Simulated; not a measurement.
# CdS (P6_3mc): S_Cd, q = −1, part 2 of 2

One charge state (−1) of a antisite in CdS (P6_3mc), run in a cell of 72 host atoms with 1 Cd taken out and 1 S put in.

Plane-wave PAW DFT, r2SCAN; relaxation and single points of a defect supercell at fixed charge in a uniform background.

So far: The starting structure; Geometry, r2SCAN.

## (2) Geometry, r2SCAN (continued)

Level of this step: plane-wave PAW DFT, r2SCAN; relaxation of all atoms of a defect supercell at fixed charge in a uniform background; PAW set soft_1.

Relaxation path:

```
step  energy less that of the first step (eV)  largest force component (eV/Å)
   1                                   0.0000                          1.0597
   2                                  -0.9680                          0.4740
   3                                  -1.2270                          1.1298
   4                                  -1.6910                          1.6314
   5                                  -2.1004                          1.2193
   6                                  -2.3315                          0.4066
   7                                  -2.4324                          0.1845
   8                                  -2.5007                          0.2107
   9                                  -2.5257                          0.3379
  10                                  -2.5601                          0.3043
  11                                  -2.5688                          0.3050
  12                                  -2.5939                          0.0714
  13                                  -2.5764                          0.2473
  14                                  -2.6006                          0.0566
  15                                  -2.6041                          0.0154
  16                                  -2.6050                          0.0203
  17                                  -2.6053                          0.0148
```

Relaxation step 13 was tried and not accepted.

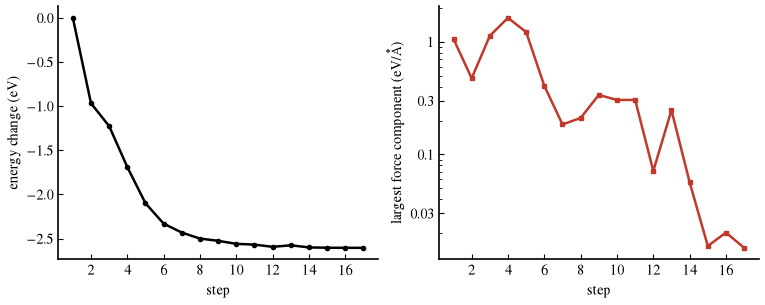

Energy and largest force along the relaxation.

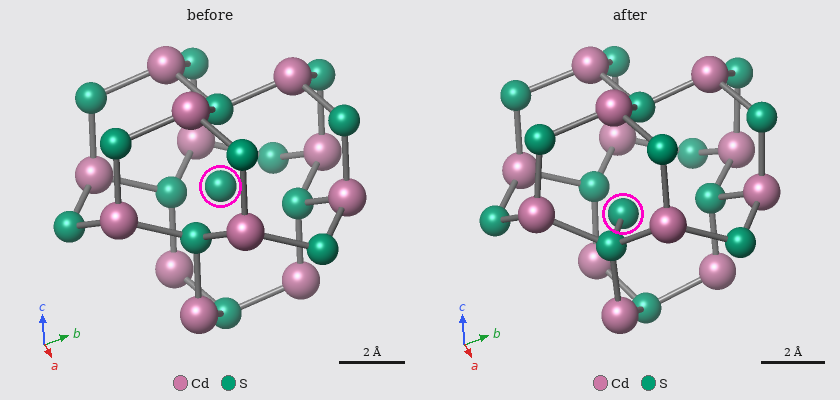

Before and after: the atoms that start within 5 Å of the centre. S38, which moves most, is ringed if it is among them.

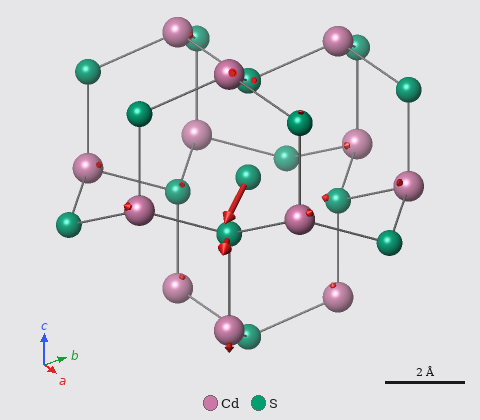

Displacements in the relaxation from the typed sites near the centre, scaled, the mean shift taken out; the longest in the cell stands for 1.23 Å.

The atoms that moved most (Å, from the sites as typed, ahead of the random displacement, the mean shift of all atoms taken out):

```
atom      dx      dy      dz  length
 S38   0.672  -0.724  -0.740   1.234
 S35   0.503  -0.283  -0.224   0.619
Cd33   0.037  -0.011  -0.244   0.247
Cd30   0.049  -0.177   0.082   0.201
Cd37  -0.159   0.097  -0.031   0.189
Cd62   0.122   0.084   0.108   0.183
 S43  -0.016  -0.169   0.051   0.177
Cd70  -0.140  -0.050   0.004   0.149
```

The largest force component ends at 0.0148 eV/Å, within the tolerance of 0.02 eV/Å. The energy fell by 2.61 eV, counted from the randomly displaced start.

Neighbours of S38 at the end:

```
atom  distance (Å)
 S35         2.082
 S11         2.847
 S43         3.038
Cd33         3.267
 S40         3.447
Cd30         3.487
 S36         3.670
 Cd9         3.749
Cd62         3.798
```

Among the atoms that came to bonding distance: S35–S38 2.08 Å (from 2.54).

## (3) Levels and charges at this geometry

The relaxed structure is kept and the sampling changed to a 2×2×2 shifted mesh. This run also reports how far each state near the gap is spread, and the spin density at the nuclei.

The sampling is now a 2×2×2 shifted mesh.

qm1_M1.point/input.yaml reads:

```yaml
crystal:
  checkpoint: "../qm1_M1.relax.run"
  host: checkpoint
total_charge: -1
basis:
  ecutwfc: 500
  xc_grid: 2
hamiltonian:
  xc: r2scan
  pseudopotentials: { kind: paw, paw: { folder: soft_1 } }
kpoints:
  mp_grid: { grid: [2, 2, 2], shift: [0.5, 0.5, 0.5] }
magnetization:
  spin_polarized: true
  initial_magnetization: 1
  spin_locking: { lock_magnetization: hard }
scf:
  occupations: { method: fermi_dirac, width: 0.01 }
  max_iter: 80
output:
  forces: true
  eigenvalues: true
  charged_corrections:
    epsilon: [6.29, 6.29, 6.38]
    static_epsilon: [9.82, 9.82, 10.49]
    defect_position: [0.444444, 0.555556, 0.500053]
  eigenstates: { localisation: true }
  populations: true
  efg: {}
checkpoint:
  read: "../qm1_M1.relax.run"
  write: "../qm1_M1.point.run"
  compress: false
  write_wavefunctions: false
  write_every: 100000
```

Command:

```bash
> dft run input.yaml --threads 6 --pin off --max-ram 37683MiB --backend cuda --events-out ev --progress --plain --runs-dir out
```

Numbers of over 12 decimals in the logs are rounded to 6 here.

Log:

```text
[...]
crystal.checkpoint: the structure is that of <dir>, a `relax` run, at its step 17: its result, under r2scan at a charge of -1 e; 72 atoms read, 0 with a starting moment; crystal.structure_sha256 for this input is
Cd: output.efg is read without spin–orbit coupling, which moves field gradients at and beside such atoms by some per cent and up to a factor of two; PAW files take it under magnetization.noncollinear and magnetization.spin_orbit
[...]
concurrent solve slots: 4 of 6 are kept, ahead of what memory takes: no pass of the eigensolver takes more rounds on 4
[...]
GPU FFT provider: cuFFT
GPU libraries: cuBLAS 13.8.2, cuFFT 12.4.0, cuSOLVER 12.3.4
Crystal: 72 atoms, lattice volume = 1829.072 Å³
Basis set: ecut = 500 eV, 46549 PW (Γ), exchange–correlation on 192×192×200 points (8 copies of the dense FFT grid, shifted against one another)
Bands: 555, of which v1, the nominal top of the filled ones, is band 462 counted from 1 (461 counted from 0)
Symmetry: 1 space group operations
[...]
k-points: 4 of 8 (time reversal used)
[...]
Stability of the state it starts from, as read at its close in the collinear treatment: not read, because the mixer in use, unlike msr1, does not test its closes by its own steps (another_mixer); its run was given moments
Starting moments: Σ|m| = 1 μB on 72 of 72 sites; this step starts from the density that it was given
[...]
GPU buffer pool allocated for 921600 grid points (all kernels)
[...]
SCF iter  10: F=-322950.559945 eV  HF=-322950.559945 eV  |F-HF|=1.02e-8  |Δ(HF+E_count)|=   5.53e-8  Δρ=4.91e-7 (↑4.75e-7 ↓4.91e-7)  dr2=1.50e-8  dr2_τ=1.51e-10  dr2_m=5.25e-10  M=1.000 μB ∫|m|=1.151 μB  ethr=9.91e-12  ⟨swp⟩=4.1  Hψ=13236  notcnv=0
SCF 1 converged in 10 iterations: F = -322950.559945 eV  dr2 = 1.50e-8
[...]
this state was not tested for a lower state beside it, because the mixer in use, unlike msr1, does not test its closes by its own steps (another_mixer; see scf.mixing.algorithm and scf.lower_state_search)
SCF converged after 10 iterations
Magnetization: 1.0000 μB (462.0000 up, 461.0000 down)
Absolute magnetization: 1.1526 μB (∫|ρ↑−ρ↓|, with the PAW one-centre terms)
[...]
Per-site moments (μB) at R_I (Å): [(-4.433523206961062e-6, 1.047357), (2.8457532894343823e-7, 1.043025), (0.000383973, 1.042341), [... 69 left out ...]
Free energy (F): -322950.559945 eV
[...]
Internal energy: -322950.559945 eV  (E = F + TS)
E sigma→0 (E₀):  -322950.559945 eV
Fermi energy:    7.383796 (↑ 7.674714, ↓ 7.383796) eV
[...]
--- Forces (eV/Å), atoms counted from 1 ---
  atom   1  Cd    -0.01723295     0.00869977     0.01711774
  atom   2  Cd     0.01859370    -0.01152197     0.01498228
  [... 6 atoms left out ...]
  atom   9  Cd    -0.01821125     0.00762843     0.00052065
  [... 1 atom left out ...]
  atom  11  S     -0.00109867    -0.04975009    -0.00053289
  [... 23 atoms left out ...]
  atom  35  S     -0.04397697     0.01752111    -0.01821353
  [... 1 atom left out ...]
  atom  37  Cd    -0.01737584     0.01104237     0.01516364
  atom  38  S      0.02338079    -0.00528063     0.00202282
  [... 1 atom left out ...]
  atom  40  S      0.00751147    -0.00655928    -0.00888704
  atom  41  Cd    -0.01632362     0.00898674     0.00822009
  [... 1 atom left out ...]
  atom  43  S      0.04010364     0.03198141    -0.00116254
  [... 2 atoms left out ...]
  atom  46  Cd     0.01346946    -0.00881911     0.01331068
  [... 23 atoms left out ...]
  atom  70  Cd     0.00554897    -0.01754630     0.00741112
  [... 2 atoms left out ...]
  max |Σ_I F_I| component: 2.77e-3 eV/Å
--- PAW observables at the nuclei: V_zz in 10²¹ V/m², potentials from the cell's mean, atoms counted from 1 ---
  [... 16 lines on atoms farther from the defect left out ...]
  atom   9  Cd V_zz =    -5.869084   η = 0.2792   by run symmetry: allowed
            electrostatic potential = -7704.113591 V   contact ρ = 1092708.358292 e/Å³   contact ρ_s (e/Å³): all electrons -0.096848, valence -0.094670
  [... 2 lines on atoms farther from the defect left out ...]
  atom  11  S  V_zz =    -5.298489   η = 0.2169   by run symmetry: allowed
[...]
atom  35  S  V_zz =   +13.227725   η = 0.5022   by run symmetry: allowed
[...]
atom  37  Cd V_zz =    -8.149753   η = 0.0676   by run symmetry: allowed
[...]
atom  38  S  V_zz =   -31.337044   η = 0.5931   by run symmetry: allowed
[...]
atom  40  S  V_zz =    -7.643833   η = 0.0622   by run symmetry: allowed
[...]
atom  41  Cd V_zz =    -5.459544   η = 0.3298   by run symmetry: allowed
[...]
atom  43  S  V_zz =    -3.577911   η = 0.2706   by run symmetry: allowed
[...]
atom  46  Cd V_zz =    -5.273515   η = 0.1982   by run symmetry: allowed
[...]
atom  70  Cd V_zz =    -6.172963   η = 0.2875   by run symmetry: allowed
[...]
F Makov-Payne    = n/a  (the rows are of the electrons' constant alone; dft place-levels tells what screens the charge)
[...]
--- Band table (eV; the first three rows and the last of 8) ---
[...]
[... further k-points left out ...]
--- Löwdin populations: 72 sites ---
  site symbol       q [e]    m [muB]
     0     Cd     18.7047     0.0000
     1     Cd     18.7039    -0.0000
  [... 6 atoms left out ...]
     8     Cd     18.7059    -0.0003
  [... 1 atom left out ...]
    10      S      6.9988     0.0723
  [... 23 atoms left out ...]
    34      S      6.5623     0.0847
  [... 1 atom left out ...]
    36     Cd     18.7115    -0.0001
    37      S      6.1646     0.6362
  [... 1 atom left out ...]
    39      S      7.0608     0.0015
    40     Cd     18.7102    -0.0007
  [... 1 atom left out ...]
    42      S      6.9868     0.1165
  [... 2 atoms left out ...]
    45     Cd     18.7093     0.0064
  [... 23 atoms left out ...]
    69     Cd     18.7104     0.0001
  [... 2 atoms left out ...]
  spilling = 0.007206 (of n_electrons = 923.000000)
```

Elapsed: 46 s, on 1 × NVIDIA H100 80GB HBM3 with 6 threads of AMD EPYC 7R13 (Zen 3), shared host; peak memory 5.9 GiB.

Under r2SCAN at a 2×2×2 shifted mesh the largest force component on this structure is 0.05 eV/Å.

States next to the filling edge at the first k-point, on the run's own zero (eigenstates.tsv). The participation number counts the atoms that a state is spread over, of 72; bands count from 0.

```
spin  band  energy (eV)  occupation  participation  largest share on  share
down   455        5.845        1.00           37.2               S11   0.08
down   456        5.900        1.00           33.2               S40   0.08
down   457        5.960        1.00           40.1               S11   0.08
down   458        6.123        1.00            9.4               S40   0.29
down   459        6.231        1.00            7.7               S11   0.29
down   460        7.045        1.00            3.3               S38   0.52
down   461        7.723        0.00            3.2               S38   0.54
down   462        8.918        0.00           70.0              Cd65   0.02
down   463        9.430        0.00           58.7              Cd30   0.03
down   464        9.552        0.00           61.3              Cd34   0.03
down   465        9.736        0.00           66.7               Cd1   0.02
  up   456        5.877        1.00           38.8               S40   0.07
  up   457        5.934        1.00           33.9               S11   0.11
  up   458        6.059        1.00           14.7               S11   0.20
  up   459        6.141        1.00           12.4               S40   0.22
  up   460        6.650        1.00            5.4               S38   0.35
  up   461        6.881        1.00            3.7               S38   0.47
  up   462        8.912        0.00           70.0              Cd65   0.02
  up   463        9.422        0.00           58.7              Cd30   0.03
  up   464        9.542        0.00           61.6              Cd34   0.03
  up   465        9.731        0.00           66.9               Cd1   0.02
  up   466       10.006        0.00           54.4              Cd30   0.04
```

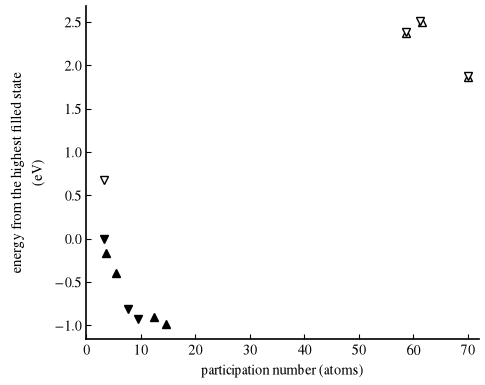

States next to the filling edge at the first k-point: energy against spread. Filled marks are occupied, open marks empty; triangles up and down are the spins.

Under r2SCAN at the first k-point of a 2×2×2 shifted mesh, the highest filled state is spin down, spread over 3 of 72 atoms, and the lowest empty one, 0.68 eV above it, is spin down, spread over 3 of 72 atoms.

Löwdin populations of the atoms near the centre, and their excess over far atoms of the same element, which can also hold differences between inequivalent host sites (the log counts sites from 0):

```
atom  distance from the centre (Å)  electrons  excess
 S38                          1.23      6.165  -0.958
 S43                          2.37      6.987  -0.135
 S40                          2.53      7.061  -0.061
 S11                          2.56      6.999  -0.123
 S35                          3.16      6.562  -0.560
Cd37                          4.02     18.711   0.007
Cd46                          4.02     18.709   0.005
Cd41                          4.04     18.710   0.005
```

The largest moments in the atoms' spheres: S38 0.32, S43 0.09, S11 0.05, S35 0.05, S27 0.01, S59 0.01 μB.

Contact couplings A = (2/3) μ0 ge μB gN μN ρs / (2S h), for each element's most abundant magnetic isotope:

```
atom  isotope  distance from the centre (Å)  contact spin density (e/Å³)  A (MHz)
Cd62    111Cd                          4.29                        0.846   -119.3
Cd14    111Cd                          4.16                        0.729   -102.9
Cd46    111Cd                          4.02                        0.680    -96.0
Cd30    111Cd                          4.34                        0.498    -70.2
 S43      33S                          2.37                         1.18     60.0
 S38      33S                          1.23                        0.648     33.0
 S11      33S                          2.56                        0.626     31.8
Cd41    111Cd                          4.04                       -0.187     26.4
Cd70    111Cd                          4.05                       -0.132     18.6
 Cd9    111Cd                          4.05                      -0.0968     13.7
```

From the caveats of place-levels on the r2SCAN run of this state at a 2×2×2 shifted mesh, each cut to its opening words:

- charge −1 (1 μB): its displacements don't fall off away from the defect: farther atoms stand 0.036 Å off the host's places
- charge −1 (1 μB): flagged: stability check not made

## (4) Outcome

```
charge                                                                 : −1
total moment                                                           : 1.00 μB, locked in the input
energy gained in the first finished relaxation of this state as set up : 2.61 eV, from the randomly displaced start
largest displacement from the ideal sites                              : 1.23 Å
neighbours of S38                                                      : S 2.08, S 2.85, S 3.04, Cd 3.27, S 3.45, Cd 3.49 Å
move of S38 off its site                                               : 1.23 Å
highest filled state at the first k-point                              : spin down, spread over 3 of 72 atoms
lowest empty state at the first k-point                                : 0.68 eV above it, spin down, spread over 3 of 72 atoms
largest contact hyperfine coupling                                     : -119 MHz (111Cd, Cd62)
```

In words: At charge −1 the cell relaxes by 2.61 eV from its start (a figure that depends in part on that start) in its first finished relaxation; after the last one (r2SCAN) atoms stand up to 1.23 Å from the ideal sites; at the first k-point the highest filled state is spread over 3 of 72 atoms and the lowest empty one lies 0.68 eV above it. place-levels (r2SCAN) holds charge −1 at 1 μB, and puts (0/−1) at 1.48 eV (no change of the lowest state) and (−1/−2) at 1.45 eV (no change of the lowest state) above the valence top, with a gap of 1.63 eV. The energy fell by 2.605 eV from the randomly displaced start; against the sites as typed, S38 ends farthest off, by 1.23 Å, once the mean shift is taken out. S38 ends 1.23 Å from where it was put, so the defect's name tells the start alone. Against a neutral run at the same places, place-levels reads the difference in charge as narrow (1.49 Å where it is widest against the cell, wide from 1.87 Å); the carrier so read can be that of either run. What this leaves open: r2SCAN makes the gap too small and tends to spread out bound carriers; spin–orbit coupling, which can matter with heavy atoms, is left out.

[Logs are printed without paths, hosts, clocks, repeated set-up lines and the standing remarks that a program may print on its own settings, such as how far it seeks lower states.]

[Hosts, paths, dates, database ids (printed as entryN), source tags and the programs' standing remarks are cut or masked in the printed files.]

[A defect's name tells the site on which it was built; relaxed atoms can leave that site.]

[For some hosts the program warned that the k-mesh of the response run may be too coarse for force constants and the static dielectric constant; such warnings are not shown here.]
